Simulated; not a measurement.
# Au (Fm-3m, 1 atom in the cell): phonons and vibrational spectra, part 2 of 2

Wanted: phonon frequencies of Au (Fm-3m, 1 atom in the cell) and what follows from them.

DFT PBEsol, scalar-relativistic, plane waves, PAW.

So far. Step 3 (Tight relaxation): The forces vanish by symmetry and the pressure is -0.009 GPa, within the tolerances set. The cell now holds 17.02 Å³/atom. The relaxed cell has a = 4.083 Å (conventional setting).

The database entry behind the starting cell differs from later determinations by our own check (0.1 to 0.3 % short, probably kX units), so it need not match the best structure at ambient conditions.

## 4. Response at finite wavevector

Stability and thermal properties need the whole zone. Linear response on a 4×4×4 q mesh gives force constants as far as a supercell of that size would.

File input.yaml:

```yaml
crystal:
  lattice:
    - [0.0, 2.0414700122, 2.0414700122]
    - [2.0414700122, 0.0, 2.0414700122]
    - [2.0414700122, 2.0414700122, 0.0]
  atoms:
    - { symbol: Au, position: [0.0, 0.0, 0.0] }
kpoints:
  mp_grid: { grid: [24, 24, 24] }
hamiltonian:
  xc: pbesol
scf:
  occupations: { method: methfessel_paxton, width: 0.2 }
output:
  eigenvalues: true
phonons:
  method: dfpt
  qmesh: [4, 4, 4]
  temperatures: { t_max: 1000, t_step: 50 }
  qpath:
    path:
      - [[0.0, 0.0, 0.0], [0.5, 0.0, 0.5], [0.625, 0.25, 0.625]]
      - [[0.375, 0.375, 0.75], [0.0, 0.0, 0.0], [0.5, 0.5, 0.5], [0.5, 0.25, 0.75], [0.5, 0.0, 0.5]]
    npoints: 10
```

Started as:

```
dft run input.yaml --threads 4 --pin off --max-ram 7168MiB --backend cpu --events-out ev --progress --plain --runs-dir out
```

Numbers of over 12 decimals in the logs are rounded to 6 here.

The log of the run:

```text
[...]
Crystal: 1 atoms, lattice volume = 17.016 Å³
Basis set: ecut = 420 eV, 331 PW (Γ), exchange–correlation on 40×40×40 points (8 copies of the dense FFT grid, shifted against one another)
Bands: 14, of which v1, the nominal top of the filled ones, is band 10 counted from 1 (9 counted from 0)
Symmetry: 48 space group operations
k-points: 413 of 13824
[...]
SCF iter   1: F=—  HF=-13007.101823 eV  |F-HF|=—  |Δ(HF+E_count)|=         —  Δρ=6.24e-3  dr2=6.13e-3  ethr=1.77e-3  ⟨swp⟩=4.1  Hψ=27444  notcnv=0
[...]
SCF iter   7: F=-13007.100120 eV  HF=-13007.100120 eV  |F-HF|=7.28e-12  |Δ(HF+E_count)|=  1.64e-11  S|Δr|=    0.00e0  Δρ=4.41e-8  dr2=2.40e-13  ethr=1.00e-12  ⟨swp⟩=6.0  Hψ=23253  notcnv=0
SCF 1 converged in 7 iterations: F = -13007.100120 eV  dr2 = 2.40e-13
[...]
NSCF: frozen V_eff on 413 k-points
[...]
DFPT response loops at q = (0, 0, 0) (fractional): preconditioner auto → Kerker (q_TF=auto, 2.779 Å⁻¹) (partly filled bands, converged f_vac=0.000); β = 1.00, the filter's whole step (`scf.mixing.beta` (0.50) is not read by the response loops under this deck's `scf.mixing.preconditioner`; to damp them name `kerker` or `kerker_dos`, under which they read `scf.mixing.beta`, and type it under 1.00, their step now; both keys bind the ground state too); Broyden in place of MSR1
[...]
phonons.qmesh, q = [0.0000, 0.2500, -0.5000]: its response loops start from zero, take more passes and end by a threshold: the memory limit or budget leaves too little room for the subspace of the ground state's own states beside the solves, or none could be made (phonons.method)
[...]
SCF converged after 7 iterations
[...]
Free energy (F): -13007.100120 eV
[...]
Internal energy: -13007.100211 eV  (E = F + TS)
E sigma→0 (E₀):  -13007.100143 eV
Entropy (-TS):   0.000090 eV (0.090 meV/atom)
Fermi energy:    20.475320 eV
[...]
--- Band table (eV; the first three rows and the last of 413) ---
  k-point 0: bands = [... 6 lower, 15.8025, 15.8025, 17.3422, 17.3422, 34.9041, 38.9101, 38.9101, 38.9101]
  k-point 1: bands = [... 6 lower, 15.8241, 15.8241, 17.3320, 17.3320, 34.9782, 38.4901, 38.9835, 38.9835]
  k-point 2: bands = [... 6 lower, 15.8843, 15.8843, 17.3067, 17.3067, 35.1778, 37.5100, 39.1970, 39.1970]
  k-point 412: bands = [... 6 lower, 15.3201, 17.1803, 18.8804, 25.1907, 26.7565, 26.7565, 29.8953, 42.9712]
--- Phonons (Γ-DFPT): 1 representative perturbation + reference (Σ response iterations 3) ---
  ASR residual: 6.281e-5 → 0.000e0 eV/Å²; symmetrization residual: 2.221e-12 eV/Å²
  ASR residual per site (eV/Å²): 6.28e-5
  Γ frequencies (cm⁻¹): 0.00 0.00 0.00
--- Phonons (arbitrary-q DFPT): 8 irreducible q on the 4×4×4 mesh ---
  q = [0.0000, 0.0000, 0.0000] (star 1, of the zone-centre solve; hermiticity 7.71e-9, symmetrization 3.49e-8): -0.00 -0.00 0.00
  q = [0.0000, 0.0000, 0.2500] (star 8, 1 solved perturbation on 7200 of 13824 k-point pairs; hermiticity 3.16e-8, symmetrization 1.58e-8): 37.57 37.57 105.59
[...]
q = [0.0000, 0.2500, 0.2500] (star 6, 2 solved perturbations in 5784 linear systems a pass and spin channel, the states on 3756 of 13824 k-point pairs; hermiticity 2.26e-8, symmetrization 1.25e-8): 55.57 55.57 109.96
[...]
sum rule: each row above includes the acoustic sum rule's correction from the zone centre's row sums; it moved no ω² by more than (0.29 cm⁻¹)²
  mesh force constants: q→R imaginary residual 0.00e0; ASR residual 6.281e-5 → 0.000e0 eV/Å²; symmetrization residual 4.441e-15 eV/Å²
  interpolated dispersion: 62 rows × 3 modes
  density of states and harmonic sums: on the 28×28×28 q-mesh, interpolated from the force constants of a 4×4×4 supercell (no non-analytic term)
  largest difference from the sums on the solved wave vectors: F 1.43e-2 eV, S 1.83e-5 and C_V 4.06e-6 eV/K
  zero-point energy: 0.016613 eV/cell   skipped modes (ω ≤ 0): 3   left out of the sums: 4.56e-5 of the cell's modes: C_V's classical limit lies that fraction below 3 k_B per atom; for a crystal, a wire or a layer, F and S can be off by more, and a phonons.interpolated_qmesh denser along its periods is the remedy for the sampling
```

The job ended after 4.8 min (4 threads of Arm Neoverse V2, shared host; peak memory 4.8 GiB).

In the SCF lines HF is the Harris–Foulkes energy and dr2 the Hartree energy of the density residual, in eV; the loop may stop once dr2 is under the threshold and the program's other checks hold. Hψ counts applications of the Hamiltonian.

This step gave:

```yaml
sum_rule_residual_before_enforcement: 6.28e-5 eV/Å²
lowest_frequency_on_the_path: 0 cm⁻¹
highest_frequency_on_the_path_or_at_a_solved_wavevector: 152.3 cm⁻¹
mean_frequency: 89.3 cm⁻¹
debye_temperature_second_moment: 177 K
logarithmic_mean_frequency: 82.3 cm⁻¹
lowest_mode_on_the_q_mesh_acoustic_modes_at_gamma_apart: 37.57 cm⁻¹
zero_point_energy_per_atom: 16.61 meV
heat_capacity_at_300_k: 24.51 J/(mol atoms K)
vibrational_entropy_at_300_k: 48.35 J/(mol atoms K)
```

Frequencies (cm⁻¹) solved at each irreducible wavevector; negative means imaginary. Frequencies by wavevector, by row:

| q in reciprocal lattice units | star | mode 1 | mode 2 | mode 3 |
| --- | --- | --- | --- | --- |
| 0 0 0 | 1 | 0 | 0 | 0 |
| 0 0 0.25 | 8 | 37.6 | 37.6 | 105.6 |
| 0 0 -0.5 | 4 | 58.7 | 58.7 | 152.3 |
| 0 0.25 0.25 | 6 | 55.6 | 55.6 | 110 |
| 0 0.25 -0.5 | 24 | 70.6 | 87.6 | 138.1 |
| 0 0.25 -0.25 | 12 | 55.3 | 86.7 | 128.8 |
| 0 -0.5 -0.5 | 3 | 86.2 | 86.2 | 149.2 |
| 0.25 -0.5 -0.25 | 6 | 84.3 | 118 | 118 |

Interpolated from a 4×4×4 q mesh. The phonon branches at the labelled points (cm⁻¹):

| point | branch 1 | branch 2 | branch 3 |
| --- | --- | --- | --- |
| Γ | 0 | 0 | 0 |
| X | 86 | 86 | 149 |
| U | 76 | 108 | 131 |
| jump to K | 76 | 108 | 131 |
| Γ | 0 | 0 | 0 |
| L | 59 | 59 | 152 |
| W | 84 | 118 | 118 |
| X | 86 | 86 | 149 |

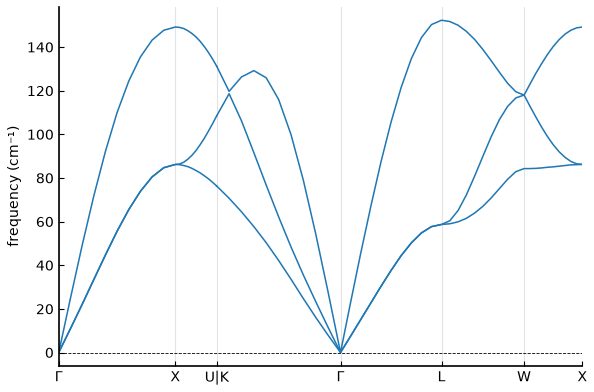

Phonon branches along the path.

Tetrahedra on a 28×28×28 mesh, mean over bins of 2 cm-1. Interpolated from a 4×4×4 q mesh. The phonon density of states by wavenumber; read off at these points:

| wavenumber (cm⁻¹) | phonon density of states (1/cm⁻¹/cell) |
| --- | --- |
| 10.0 | 7.6e-4 |
| 20.0 | 0.00298 |
| 30.0 | 0.00651 |
| 40.0 | 0.0117 |
| 50.0 | 0.0203 |
| 60.0 | 0.0434 |
| 70.0 | 0.0406 |
| 80.0 | 0.0380 |
| 90.0 | 0.0204 |
| 100.0 | 0.0178 |
| 110.0 | 0.0141 |
| 120.0 | 0.00909 |
| 130.0 | 0.0381 |
| 137.0 | 0.0489 |
| 140.0 | 0.0316 |
| 150.0 | 0.00530 |

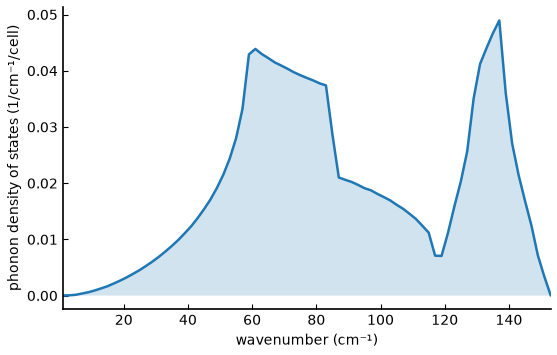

Phonon density of states, plotted against wavenumber.

Second derivatives of the energy by pair, one row for each kind of neighbour of each atom listed. Each entry sums the pair over the periodic images of the supercell that the q mesh stands for, and in a polar crystal it holds the long-range dipole part too. Force constants by pair, by row:

| atom | neighbour | distance (Å) | third of the trace (eV/Å²) | along the pair's line (eV/Å²) |
| --- | --- | --- | --- | --- |
| Au1 | itself | 0 | 6.602 | – |
| Au1 | Au | 2.887 | -0.5337 | -2.218 |
| Au1 | Au | 4.083 | -0.0426 | -0.2479 |
| Au1 | Au | 5.001 | -0.0141 | -0.0402 |
| Au1 | Au | 5.774 | 0.063 | 0.196 |
| Au1 | Au | 6.456 | 0.0019 | 0.0026 |
| Au1 | Au | 7.072 | -0.0092 | -0.0092 |

Harmonic thermodynamic functions per atom, from the density of states. Interpolated from a 4×4×4 q mesh. Thermodynamic functions, by row:

| T (K) | F_vib (meV/atom) | S (J/mol-atom/K) | C_V (J/mol-atom/K) |
| --- | --- | --- | --- |
| 0 | 16.61 | 0 | 0 |
| 50 | 14.89 | 9.665 | 14.93 |
| 100 | 6.35 | 22.57 | 21.5 |
| 200 | -26.1 | 38.5 | 24 |
| 300 | -71.43 | 48.35 | 24.51 |
| 400 | -125.4 | 55.43 | 24.7 |
| 500 | -185.8 | 60.95 | 24.79 |
| 600 | -251.4 | 65.48 | 24.83 |
| 700 | -321.3 | 69.31 | 24.86 |
| 800 | -394.9 | 72.63 | 24.88 |
| 900 | -471.7 | 75.56 | 24.89 |
| 1000 | -551.4 | 78.18 | 24.9 |

Harmonic mean-square displacement, third of the trace. Interpolated from a 4×4×4 q mesh. Mean square displacements, by row:

| T (K) | Au1 U_eq (Å²) |
| --- | --- |
| 0 | 0.00116 |
| 100 | 0.00313 |
| 300 | 0.00886 |
| 600 | 0.01762 |

Symmetry leaves 8 wavevectors to solve. The lowest mode among them, the acoustic zeros apart, lies at q = (0, 0, 0.25) and is real, 37.6 cm⁻¹.

## 5. What came out

```json
{"space group after relaxation (within 0.01 Å)": "Fm-3m", "volume per atom": "17.0 Å³", "electronic character": "no gap on this mesh", "lowest mode on the q mesh (acoustic modes at Γ apart)": "37.6 cm⁻¹", "highest frequency on the path or at a solved wavevector": "152 cm⁻¹", "zero-point energy per atom": "16.6 meV", "heat capacity at 300 K": "24.5 J/(mol atoms K)", "vibrational entropy at 300 K": "48.4 J/(mol atoms K)", "Debye temperature (second moment)": "177 K", "imaginary modes on the 4×4×4 q mesh": "none"}
```

The structure is a minimum as far as tested: no mode is imaginary at the 8 irreducible wavevectors of the 4×4×4 mesh, and the softest away from the acoustic zeros lies at 38 cm⁻¹. With no gap, or one that is small against the smearing, the frequencies hang on the k mesh and the smearing, most of all near Kohn anomalies. Spin-orbit coupling is left out, which can matter for the heavy elements here. These are harmonic frequencies at zero temperature: anharmonic shifts, linewidths and thermal expansion are left out.

[Logs are printed without paths, hosts, clocks, repeated set-up lines and the standing remarks that a program may print on its own settings, such as how far it seeks lower states.]

[Hosts, paths, dates, database ids (printed as entryN), source tags and the programs' standing remarks are cut or masked in the printed files.]
